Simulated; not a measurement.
**Single-point calculation, with input and output: C$_{2}$H$_{4}$BNO**

- system: C$_{2}$H$_{4}$BNO
- method: RHF-CCSD(T), frozen core/def2-TZVPP

The geometry comes from this level: PBE0-D4/def2-TZVP.

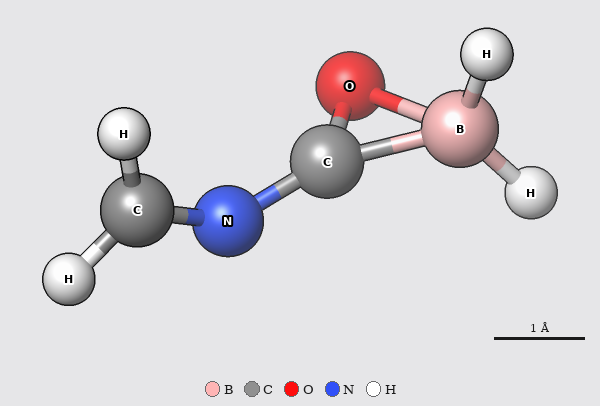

The input geometry (ball-and-stick view, seen at a tilt).

The input
```yaml
crystal:
  periodic: [false, false, false]
  atoms:
    - {symbol: B, position_ang: [1.011222, 0.876024, -1.256087]}
    - {symbol: C, position_ang: [0.338273, -0.121942, -0.304570]}
    - {symbol: O, position_ang: [0.358978, -0.634143, -1.455730]}
    - {symbol: N, position_ang: [-0.028448, -0.676865, 0.820458]}
    - {symbol: C, position_ang: [-1.070928, -0.696569, 1.519348]}
    - {symbol: H, position_ang: [0.328584, 1.746737, -1.709404]}
    - {symbol: H, position_ang: [2.203904, 0.887034, -1.311783]}
    - {symbol: H, position_ang: [-1.994542, -0.205596, 1.208689]}
    - {symbol: H, position_ang: [-1.058643, -1.220879, 2.471980]}
basis:
  gaussian: {orbitals: def2-TZVPP}
correlation: {method: ccsd_t}
output: {orbitals: {seedname: orbitals}}
```

Launch command:
```bash
dft run in.yaml --threads 2 --pin off --events-out ev --progress --plain --max-ram 4352MiB
```

What the program printed
```
Functional definition: HF
  name "HF"
  cite "Fock, Z. Phys. 61, 126 (1930) doi:10.1007/BF01340294"
  parent pbe
  exchange = exact_x
  correlation = 0
1284 factors; integrals over basis functions are off by at most 1.2e-3 eV
mean field evaluation 1: about -6311.9486 eV, gradient 3.5e1 eV
mean field evaluation 2: about -6312.2329 eV, gradient 3.5e1 eV
mean field evaluation 4: about -6315.2484 eV, gradient 5.4e0 eV
mean field evaluation 8: about -6315.3391 eV, gradient 5.5e-1 eV
mean field evaluation 16: about -6315.3409 eV, gradient 1.3e-6 eV
mean field -6315.34094288 eV, -232.0844989589 hartree, gradient 1.3e-6 eV, S^2 0.000000; 0 other end points of the search recorded, 0 dependent functions left out
5 core orbitals not correlated: weight in the atoms' cores, before any rotation towards them, 1.000 or more for the frozen orbitals, at most 0.000 for the correlated occupied ones
reference -6315.34094288 eV, -232.0844989589 hartree; 13, 13 occupied and 193, 193 virtual orbitals, 1284 factors
second order -23.00288492 eV of doubles, -0.00000000 eV of singles
cycle   1  -22.76521879 eV  change    2.4e-1 eV  update   1.3e-1
cycle   2  -23.45385280 eV  change   -6.9e-1 eV  update   4.4e-2
cycle   3  -23.64524439 eV  change   -1.9e-1 eV  update   2.5e-2
cycle   4  -23.62994190 eV  change    1.5e-2 eV  update   7.6e-3
cycle   5  -23.62403784 eV  change    5.9e-3 eV  update   3.6e-3
cycle   6  -23.62641312 eV  change   -2.4e-3 eV  update   1.3e-3
cycle   7  -23.62591572 eV  change    5.0e-4 eV  update   6.3e-4
cycle   8  -23.62547872 eV  change    4.4e-4 eV  update   2.5e-4
cycle   9  -23.62563209 eV  change   -1.5e-4 eV  update   1.4e-4
cycle  10  -23.62565505 eV  change   -2.3e-5 eV  update   4.5e-5
cycle  11  -23.62562656 eV  change    2.8e-5 eV  update   2.4e-5
```

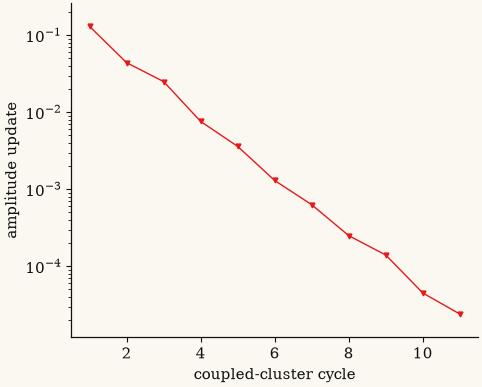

Convergence of the coupled-cluster equations: amplitude update against the coupled-cluster cycle. The residual falls at every step.

```
perturbative correction -1.13280972 eV, -0.0416299894 hartree
Total energy: -6340.09937915 eV, -232.9943547102 hartree
```

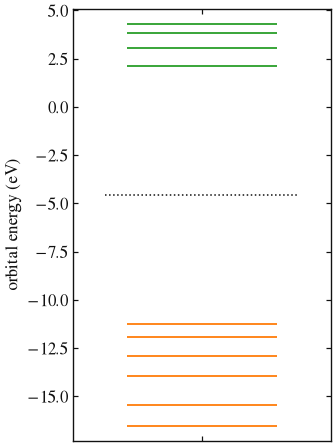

Orbital energies near the frontier; the dotted line parts filled from empty levels, and levels within 0.02 eV of each other stand side by side. Highest filled −11.27 eV, lowest empty 2.14 eV, 13.41 eV apart.

Results in brief

| quantity | value |
| --- | --- |
| outcome | converged |
| total energy | −6340.0994 eV |
| mean-field energy | −6315.3409 eV |
| CCSD correlation | −23.6256 eV |
| (T) correction | −1.1328 eV |
| T1 diagnostic | 0.018 |
| SCF solution under orbital rotations | stable |
| HOMO | −11.27 eV |
| LUMO | 2.14 eV |
| hardware | 2 threads of Arm Neoverse V2, 23 GiB of memory available, shared host |
| wall time | 89 s (CPU time 2.9 min) |
| peak memory | 3.1 GiB |
